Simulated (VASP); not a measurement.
# Which magnetic order does EuMg2Sb2 take?, part 3 of 4

Aim: compare collinear orders of EuMg2Sb2. The start is a cell from a database of measured crystal structures.

VASP 6.6.1, plane waves and PAW; the level of theory is named at each step.

Still holding for the runs below: The cell holds one magnetic atom, so no antiferromagnetic order fits into it.

So far. Step 2 (Magnetic order, 5 atoms, start order ferro): The largest moment at the end is 6.74 μB, and the moments of the cell sum to 7.00 μB. Step 3 (Magnetic order, 10 atoms, start order antiferro …): The largest moment at the end is 6.75 μB, and the moments of the cell sum to 0.00 μB.

**4. Spin-orbit coupling, axis [0.0, 0.0, 1.0]**

This step: PBE, DFT+U (Eu f 6 eV), spin-orbit coupling, spin-polarised from a ferromagnetic start; plane waves and PAW (Eu, Mg, Sb) (VASP 6.6.1).

System of this step: EuMg2Sb2. It takes space group P-3m1 (No. 164, trigonal). The conventional cell has a = 4.695 Å, b = 4.695 Å, c = 7.724 Å, α = 90.00°, β = 90.00°, γ = 120.00°. Nearest to Eu lie 6 Sb at 3.34 Å. Mg has 4 Sb at 2.86 to 2.92 Å nearest. Nearest to Sb lie 4 Mg at 2.86 to 2.92 Å and 3 Eu at 3.34 Å. Farther neighbours are not listed.

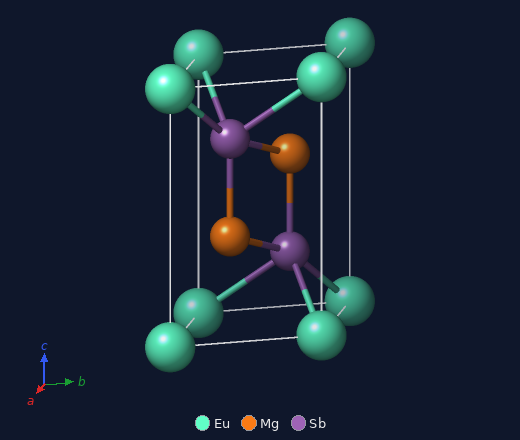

The cell of this step (europium green, magnesium orange, antimony purple). Bonds to atoms that aren't drawn are left out. Some periodic images of atoms are drawn too.

SAXIS turns the moments; symmetry is off, so that every direction uses the same k-points.

Input file INCAR:

```
SYSTEM = EuMg2Sb2
PREC = Accurate
ENCUT = 420
EDIFF = 1E-07
NELM = 150
ISMEAR = -1
SIGMA = 0.15
LREAL = .FALSE.
ALGO = Normal
GGA = PE
LNONCOLLINEAR = .TRUE.
MAGMOM = 0 0 6.743 0 0 -0.003 0 0 -0.003 0 0 -0.022 0 0 -0.022
NBANDS = 42
GGA_COMPAT = .FALSE.
LASPH = .TRUE.
LSORBIT = .TRUE.
LORBMOM = .TRUE.
ISYM = -1
LDAU = .TRUE.
LDAUTYPE = 2
LDAUL = 3 -1 -1
LDAUU = 6 0 0
LDAUJ = 0 0 0
LDAUPRINT = 1
LMAXMIX = 6
AMIX = 0.2
BMIX = 1E-04
AMIX_MAG = 0.8
BMIX_MAG = 1E-04
LORBIT = 11
LWAVE = .FALSE.
LCHARG = .FALSE.
KPAR = 4
SAXIS = 0 0 1
ISIF = 0
```

Input file POSCAR:

```
EuMg2Sb2
1.0
    4.6950000000      0.0000000000      0.0000000000
   -2.3475000000      4.0659892708      0.0000000000
    0.0000000000      0.0000000000      7.7240000000
Eu Mg Sb
1 2 2
Direct
    0.0000000000      0.0000000000      0.0000000000
    0.3333333333      0.6666666667      0.6308000000
    0.6666666667      0.3333333333      0.3692000000
    0.6666666667      0.3333333333      0.7471000000
    0.3333333333      0.6666666667      0.2529000000
```

Input file KPOINTS:

```
Automatic mesh
0
Gamma
6 6 4
0 0 0
```

The projector-augmented-wave data sets are Eu, Mg and Sb (PBE family, release 64).

The run is started by

```bash
$ mpirun -np 4 vasp_ncl
```

The program printed:

```text
[... set-up lines as in an earlier step ...]
 entering main loop
       N       E                     dE             d eps       ncg     rms          rms(c)
DAV:   1     0.258150038126E+03    0.25815E+03   -0.89392E+03 14910   0.316E+03
DAV:   2     0.586501798947E+02   -0.19950E+03   -0.18346E+03 18200   0.528E+02
DAV:   3    -0.119553052473E+02   -0.70605E+02   -0.68709E+02 17338   0.223E+02
DAV:   4    -0.196070343150E+02   -0.76517E+01   -0.76129E+01 22454   0.740E+01
DAV:   5    -0.205838805575E+02   -0.97685E+00   -0.97464E+00 23452   0.272E+01    0.522E+01
DAV:   6    -0.264392435465E+02   -0.58554E+01   -0.26250E+00 23480   0.311E+01    0.304E+01
DAV:   7    -0.264523424332E+02   -0.13099E-01   -0.24015E+00 24168   0.501E+01    0.228E+01
DAV:   8    -0.264404744437E+02    0.11868E-01   -0.36098E-01 23512   0.171E+01    0.155E+01
DAV:   9    -0.264459477109E+02   -0.54733E-02   -0.16870E-01 21480   0.122E+01    0.115E+01
DAV:  10    -0.264692059209E+02   -0.23258E-01   -0.82037E-02 21680   0.323E+00    0.424E+00
DAV:  11    -0.264540963907E+02    0.15110E-01   -0.53333E-02 20160   0.919E+00    0.280E+00
DAV:  12    -0.264542432927E+02   -0.14690E-03   -0.15449E-02 22248   0.298E+00    0.297E+00
DAV:  13    -0.264551947892E+02   -0.95150E-03   -0.52777E-03 22536   0.162E+00    0.104E+00
DAV:  14    -0.264544259065E+02    0.76888E-03   -0.44281E-03 20912   0.239E+00    0.187E+00
DAV:  15    -0.264544008573E+02    0.25049E-04   -0.22465E-03 21560   0.400E-01    0.103E+00
DAV:  16    -0.264544778098E+02   -0.76952E-04   -0.78105E-04 21136   0.237E-01    0.244E-01
DAV:  17    -0.264544912350E+02   -0.13425E-04   -0.24076E-04 21000   0.195E-01    0.348E-01
DAV:  18    -0.264545034195E+02   -0.12185E-04   -0.25067E-04 17128   0.200E-01    0.132E-01
DAV:  19    -0.264545022516E+02    0.11679E-05   -0.31524E-04 17800   0.159E-01    0.501E-02
DAV:  20    -0.264545081668E+02   -0.59152E-05   -0.34047E-04 15712   0.133E-01    0.634E-02
DAV:  21    -0.264544912762E+02    0.16891E-04   -0.11192E-04 18824   0.920E-02    0.530E-02
DAV:  22    -0.264544935227E+02   -0.22465E-05   -0.40228E-05 19712   0.595E-02    0.341E-02
DAV:  23    -0.264544945652E+02   -0.10424E-05   -0.12141E-05 17584   0.258E-02    0.455E-02
DAV:  24    -0.264544950225E+02   -0.45736E-06   -0.63816E-06 18736   0.299E-02    0.620E-02
DAV:  25    -0.264544951054E+02   -0.82850E-07   -0.13404E-06 15952   0.106E-02    0.587E-02
DAV:  26    -0.264544950801E+02    0.25302E-07   -0.82868E-07 17672   0.126E-02
   1 F= -.26454495E+02 E0= -.26445895E+02  d E =-.172003E-01  mag=     0.0039    -0.0003     6.9673
```

Elapsed: 6.2 min, on 4 MPI ranks of AMD EPYC 9R45, shared host; peak memory 4.8 GiB; 24 min of CPU time.

OUTCAR, selected parts (step 4):

```text
 Found    144 irreducible k-points:

   k-points           NKPTS =    144   k-points in BZ     NKDIM =    144   number of bands    NBANDS=     42

   NELECT =      31.0000    total number of electrons

atom =   1  type =  1  l = 3

 onsite density matrix

spin component  1

  0.9752 -0.0000 -0.0000 -0.0007 -0.0000  0.0000  0.0000      0.0000  0.0000  0.0000 -0.0000 -0.0000  0.0000  0.0014
 -0.0000  0.9733 -0.0000  0.0000  0.0010 -0.0000 -0.0000     -0.0000 -0.0000  0.0000  0.0000  0.0000  0.0012  0.0000
 -0.0000 -0.0000  0.9732  0.0000  0.0000  0.0010  0.0000     -0.0000 -0.0000  0.0000  0.0000  0.0007  0.0000 -0.0000
 -0.0007  0.0000  0.0000  0.9739 -0.0000  0.0000 -0.0000      0.0000 -0.0000 -0.0000 -0.0000 -0.0000 -0.0000  0.0001
 -0.0000  0.0010  0.0000 -0.0000  0.9732 -0.0000 -0.0000      0.0000 -0.0000 -0.0007  0.0000 -0.0000  0.0000  0.0000
  0.0000 -0.0000  0.0010  0.0000 -0.0000  0.9733 -0.0000     -0.0000 -0.0012 -0.0000  0.0000 -0.0000  0.0000 -0.0000
  0.0000 -0.0000  0.0000 -0.0000 -0.0000 -0.0000  0.9772     -0.0014 -0.0000  0.0000 -0.0001 -0.0000  0.0000 -0.0000

spin component  2

  0.0003  0.0241 -0.0000  0.0000  0.0000  0.0000  0.0000      0.0000  0.0000 -0.0000  0.0000  0.0000 -0.0241 -0.0000
 -0.0197  0.0003  0.0297 -0.0000  0.0000  0.0000 -0.0000      0.0000 -0.0000  0.0000  0.0000 -0.0297 -0.0000 -0.0197
  0.0000 -0.0263  0.0003  0.0000 -0.0000 -0.0000 -0.0000      0.0000  0.0000 -0.0000 -0.0442 -0.0000 -0.0263 -0.0000
 -0.0000 -0.0000 -0.0000  0.0003 -0.0423 -0.0000 -0.0000      0.0000  0.0000  0.0423  0.0000 -0.0000  0.0000 -0.0000
 -0.0000 -0.0000 -0.0000  0.0442  0.0003 -0.0263  0.0000     -0.0000  0.0263  0.0000 -0.0000  0.0001  0.0000 -0.0000
  0.0000  0.0000  0.0000 -0.0000  0.0297  0.0003 -0.0197      0.0197  0.0000  0.0297  0.0000 -0.0000  0.0001  0.0000
 -0.0000 -0.0000  0.0000 -0.0000 -0.0000  0.0240  0.0003      0.0000  0.0240 -0.0000 -0.0000  0.0000 -0.0000  0.0000

spin component  3

  0.0003 -0.0197  0.0000 -0.0000 -0.0000  0.0000 -0.0000     -0.0000 -0.0000 -0.0000 -0.0000  0.0000 -0.0197 -0.0000
  0.0241  0.0003 -0.0263 -0.0000 -0.0000  0.0000 -0.0000     -0.0000  0.0000 -0.0000 -0.0000 -0.0263 -0.0000 -0.0240
 -0.0000  0.0297  0.0003 -0.0000 -0.0000  0.0000  0.0000      0.0000 -0.0000  0.0000 -0.0423 -0.0000 -0.0297  0.0000
  0.0000 -0.0000  0.0000  0.0003  0.0442 -0.0000 -0.0000     -0.0000 -0.0000  0.0442 -0.0000  0.0000 -0.0000  0.0000
  0.0000  0.0000 -0.0000 -0.0423  0.0003  0.0297 -0.0000     -0.0000  0.0297  0.0000  0.0000 -0.0001  0.0000 -0.0000
  0.0000  0.0000 -0.0000 -0.0000 -0.0263  0.0003  0.0240      0.0241  0.0000  0.0263 -0.0000 -0.0000 -0.0001  0.0000
  0.0000 -0.0000 -0.0000 -0.0000  0.0000 -0.0197  0.0003      0.0000  0.0197  0.0000  0.0000  0.0000 -0.0000 -0.0000

spin component  4

  0.0019  0.0000 -0.0000  0.0006 -0.0000  0.0000  0.0000     -0.0000 -0.0000  0.0000  0.0000 -0.0000 -0.0000 -0.0012
  0.0000  0.0039  0.0000 -0.0000 -0.0003  0.0000  0.0000      0.0000  0.0000  0.0000  0.0000 -0.0000 -0.0011 -0.0000
 -0.0000  0.0000  0.0040  0.0000  0.0000 -0.0003  0.0000     -0.0000 -0.0000 -0.0000 -0.0000 -0.0006 -0.0000  0.0000
  0.0006 -0.0000  0.0000  0.0043  0.0000  0.0000  0.0000     -0.0000 -0.0000  0.0000  0.0000  0.0000 -0.0000 -0.0000
 -0.0000 -0.0003  0.0000  0.0000  0.0040  0.0000 -0.0000      0.0000  0.0000  0.0006 -0.0000  0.0000  0.0000  0.0000
  0.0000  0.0000 -0.0003  0.0000  0.0000  0.0039  0.0000      0.0000  0.0011  0.0000  0.0000 -0.0000 -0.0000  0.0000
  0.0000  0.0000  0.0000  0.0000 -0.0000  0.0000  0.0016      0.0012  0.0000 -0.0000  0.0000 -0.0000 -0.0000  0.0000

 occupancies and eigenvectors

  o =  0.0000  v =  0.0002  0.0172 -0.0020 -0.0002  0.0311 -0.0011  0.0000 -0.6934 -0.0000 -0.0002  0.7159  0.0001  0.0001  0.0002      0.0000 -0.0011 -0.0311 -0.0000 -0.0020 -0.0172 -0.0000  0.0442 -0.0001  0.0003 -0.0456 -0.0001  0.0002  0.0022
  o =  0.0004  v = -0.0000 -0.0244 -0.0000 -0.0001 -0.0001  0.0031  0.0000 -0.0055  0.0013  0.0007 -0.0011  0.0035  0.0001 -0.1221      0.0000  0.0029  0.0001  0.0000  0.0001  0.0244  0.0003  0.0007 -0.0000 -0.0015  0.0002 -0.0003 -0.0006 -0.9919
  o =  0.0005  v = -0.0000  0.0353 -0.0027  0.0001 -0.0145  0.0061 -0.0000 -0.0002  0.0406  0.6540  0.0001  0.1117  0.2376 -0.0035      0.0000 -0.0061 -0.0145  0.0000  0.0023  0.0352 -0.0000  0.0001  0.2376 -0.1142  0.0004  0.6538 -0.0415  0.0013
  o =  0.0005  v = -0.0098 -0.0000 -0.0000  0.0601  0.0002 -0.0000  0.0000 -0.0003 -0.2440 -0.0013  0.0002 -0.6625 -0.0004  0.0005      0.0000  0.0000  0.0002 -0.0000  0.0000  0.0000 -0.0098  0.0001 -0.0004 -0.6620  0.0001 -0.0012 -0.2438 -0.0015
  o =  0.0013  v =  0.0002  0.0177 -0.0049  0.0002 -0.0299  0.0030  0.0001 -0.7085  0.0003 -0.0008 -0.6846  0.0001  0.0019 -0.0007      0.0000  0.0029  0.0298 -0.0000 -0.0050 -0.0177 -0.0000 -0.1178 -0.0007 -0.0005 -0.1139  0.0003  0.0008  0.0038
  o =  0.0013  v = -0.0267  0.0002 -0.0001 -0.0222 -0.0002  0.0000  0.0000 -0.0004 -0.6626 -0.0006 -0.0003  0.2434  0.0018 -0.0002      0.0000  0.0001 -0.0002 -0.0000 -0.0000  0.0001 -0.0267 -0.0016  0.0016  0.2438 -0.0014 -0.0006 -0.6636  0.0001
[...]
o =  0.9795  v =  0.5574 -0.0001  0.0000 -0.2338  0.0000  0.0001  0.0000  0.0001 -0.0272  0.0000 -0.0001 -0.0106 -0.0000  0.0000      0.0000 -0.0000 -0.0001  0.0000 -0.0000 -0.0001  0.7956 -0.0000 -0.0000 -0.0106  0.0000  0.0000 -0.0272  0.0002

 E-fermi :   4.1488

 k-point     1 :       0.0000    0.0000    0.0000
  band No.  band energies     occupation
    ...
     27       3.4142      0.99259
     28       3.8376      0.88843
     29       3.9957      0.73520
     30       4.0135      0.71138
     31       4.0486      0.66105
     32       5.2281      0.00075
     33       5.2858      0.00051
     34       5.3524      0.00033
     35       5.4994      0.00012
     36       5.7748      0.00002
    ...

 k-point     2 :       0.1667   -0.0000    0.0000
  band No.  band energies     occupation
    ...
     27       2.9182      0.99973
     28       3.2128      0.99805
     29       3.2510      0.99749
     30       3.5697      0.97939
     31       3.5975      0.97530
     32       5.3472      0.00034
     33       5.5803      0.00007
     34       5.7271      0.00003
     35       5.9937      0.00000
     36       6.4952      0.00000
    ...

 k-point     3 :       0.3333   -0.0000    0.0000
  band No.  band energies     occupation
    ...
     27       2.7093      0.99993
     28       2.7812      0.99989
     29       2.8517      0.99982
     30       2.9448      0.99967
     31       3.0186      0.99947
     32       4.6592      0.03223
     33       4.8832      0.00742
     34       6.1932      0.00000
     35       6.4234      0.00000
     36       6.8896      0.00000
    ...

 k-point     4 :       0.5000   -0.0000    0.0000
  band No.  band energies     occupation
    ...
     27       2.5850      0.99997
     28       2.6134      0.99996
     29       2.7590      0.99991
     30       2.8340      0.99984
     31       2.9550      0.99965
     32       4.3827      0.17378
     33       4.6008      0.04683
     34       6.2116      0.00000
     35       6.4637      0.00000
     36       6.5558      0.00000
    ...

 POSITION                                       TOTAL-FORCE (eV/Angst)
 -----------------------------------------------------------------------------------
      0.00000      0.00000      0.00000        -0.000002      0.000007      0.000002
     -0.00000      2.71066      4.87230         0.000000     -0.000002     -0.049846
      2.34750      1.35533      2.85170         0.000001     -0.000002      0.049844
      2.34750      1.35533      5.77060         0.000001      0.000001      0.031349
     -0.00000      2.71066      1.95340         0.000001     -0.000004     -0.031350
 -----------------------------------------------------------------------------------
    total drift:                               -0.000003      0.000011      0.000003

  FREE ENERGIE OF THE ION-ELECTRON SYSTEM (eV)
  ---------------------------------------------------
  free  energy   TOTEN  =       -26.4544950801 eV

  energy  without entropy=      -26.4372947517  energy(sigma->0) =      -26.44589492

 orbital moment (x)

 # of ion     p       d       f       tot
 ------------------------------------------------
  1        -0.000  -0.000  -0.000  -0.000
  2         0.000   0.000   0.000   0.000
  3        -0.000   0.000   0.000   0.000
  4        -0.000  -0.000   0.000  -0.000
  5        -0.000  -0.000   0.000  -0.000
 ------------------------------------------------
           -0.000  -0.000  -0.000  -0.000

 orbital moment (y)

 # of ion     p       d       f       tot
 ------------------------------------------------
  1         0.000   0.000  -0.000   0.000
  2         0.000  -0.000   0.000   0.000
  3        -0.000  -0.000   0.000  -0.000
  4         0.000   0.000   0.000   0.000
  5        -0.000   0.000   0.000  -0.000
 ------------------------------------------------
            0.000   0.000  -0.000   0.000

 orbital moment (z)

 # of ion     p       d       f       tot
 ------------------------------------------------
  1        -0.012  -0.004  -0.002  -0.019
  2         0.000   0.000   0.000   0.000
  3         0.000   0.000   0.000   0.000
  4        -0.000  -0.000   0.000  -0.000
  5        -0.000  -0.000   0.000  -0.000
 ------------------------------------------------
           -0.013  -0.005  -0.002  -0.019

 Spin-Orbit-Coupling matrix elements
 Ion:    1  E_soc:     -1.1049781
 Ion:    2  E_soc:     -0.0001395
 Ion:    3  E_soc:     -0.0001395
 Ion:    4  E_soc:     -0.1205260
 Ion:    5  E_soc:     -0.1205259

 total charge
# of ion       s       p       d       f       tot
--------------------------------------------------
    1        2.031   5.801   0.241   6.835  14.908
    2        0.178   0.133   0.021   0.000   0.333
    3        0.178   0.133   0.021   0.000   0.333
    4        1.109   1.441   0.009   0.000   2.558
    5        1.109   1.441   0.009   0.000   2.558
--------------------------------------------------
tot          4.605   8.949   0.302   6.835  20.691

 magnetization (x)
# of ion       s       p       d       f       tot
--------------------------------------------------
    1       -0.000  -0.000   0.000   0.004   0.004
    2        0.000   0.000   0.000   0.000   0.000
    3        0.000   0.000   0.000   0.000   0.000
    4       -0.000  -0.000   0.000   0.000  -0.000
    5       -0.000  -0.000   0.000   0.000  -0.000
--------------------------------------------------
tot         -0.000  -0.000   0.000   0.004   0.004

 magnetization (y)
# of ion       s       p       d       f       tot
--------------------------------------------------
    1        0.000   0.000  -0.000  -0.000  -0.000
    2        0.000   0.000  -0.000   0.000   0.000
    3       -0.000  -0.000   0.000   0.000  -0.000
    4       -0.000   0.000  -0.000   0.000   0.000
    5        0.000  -0.000   0.000   0.000  -0.000
--------------------------------------------------
tot          0.000   0.000  -0.000  -0.000  -0.000

 magnetization (z)
# of ion       s       p       d       f       tot
--------------------------------------------------
    1       -0.014  -0.111   0.049   6.789   6.713
    2       -0.001  -0.002  -0.000   0.000  -0.003
    3       -0.001  -0.002  -0.000   0.000  -0.003
    4       -0.004  -0.019   0.001   0.000  -0.022
    5       -0.004  -0.019   0.001   0.000  -0.022
--------------------------------------------------
tot         -0.024  -0.152   0.050   6.789   6.663

[... 4 parts as in an earlier step ...]

[... 4 further parts left out ...]
```

DFT+U on an f shell has many metastable occupations, and no search among them was made.

This step gave:

```
electronic cycles                                 : 26
electrons                                         : 31
free energy (TOTEN)                               : -26.45 eV
energy at zero smearing                           : -26.45 eV
Fermi energy                                      : 4.149 eV
moment of the cell, from the last line of the log : 0.0039, -3.00e-4, 6.967 μB
gap on the k-mesh                                 : 0.3341 eV
least direct gap on the k-mesh                    : 1.179 eV
```

Orbital moment by atom:

| atom | x (μB) | y (μB) | z (μB) | size |
| --- | --- | --- | --- | --- |
| Eu1 | 0.0000 | 0.0000 | -0.0190 | 0.0190 |
| Mg2 | 0.0000 | 0.0000 | 0.0000 | 0.0000 |
| Mg3 | 0.0000 | 0.0000 | 0.0000 | 0.0000 |
| Sb4 | 0.0000 | 0.0000 | 0.0000 | 0.0000 |
| Sb5 | 0.0000 | 0.0000 | 0.0000 | 0.0000 |

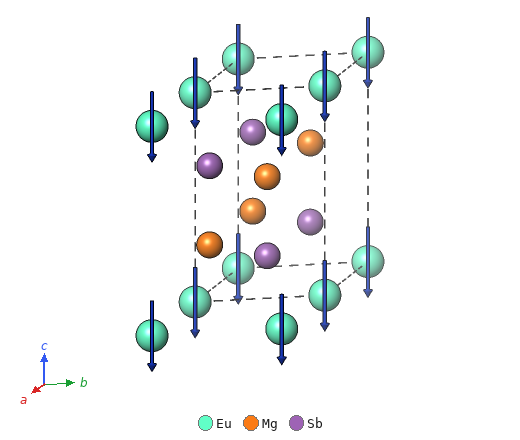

Orbital moment as arrows, the longest 0.019 μB. 2×1×1 cells are drawn. Some periodic images of atoms are drawn too.

On-site spin-orbit energy by atom:

| atom | on-site spin-orbit energy (eV) |
| --- | --- |
| Eu1 | -1.10 |
| Mg2 | 0.00 |
| Mg3 | 0.00 |
| Sb4 | -0.12 |
| Sb5 | -0.12 |

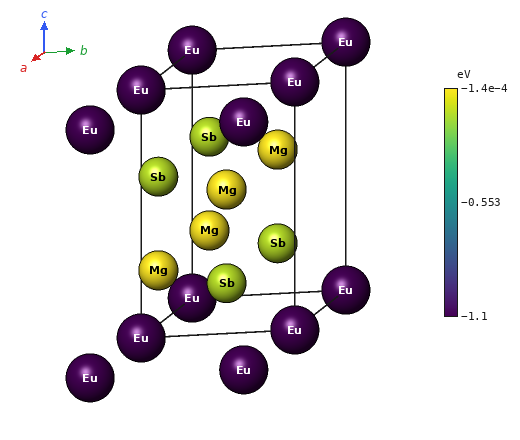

Atoms coloured by on-site spin-orbit energy. 2×1×1 cells are drawn. Some periodic images of atoms are drawn too.

Spin moments are printed in the frame of SAXIS, so no table in Cartesian axes is made from them.

Energy at zero smearing: -26.44589 eV.

[end of part 3 of 4]

[Lines on the potential files, build, host, timing and source positions are cut from VASP's logs without a mark.]

[Logs are printed without paths, hosts, clocks, repeated set-up lines and the standing remarks that a program may print on its own settings, such as how far it seeks lower states.]

[Hosts, paths, dates, database ids (printed as entryN), source tags and the programs' standing remarks are cut or masked in the printed files.]

[Runs that stopped without an error message from VASP are left out.]

[In band tables of VASP the shares of atoms and orbitals are scaled to a sum of 1 inside the atoms' spheres.]
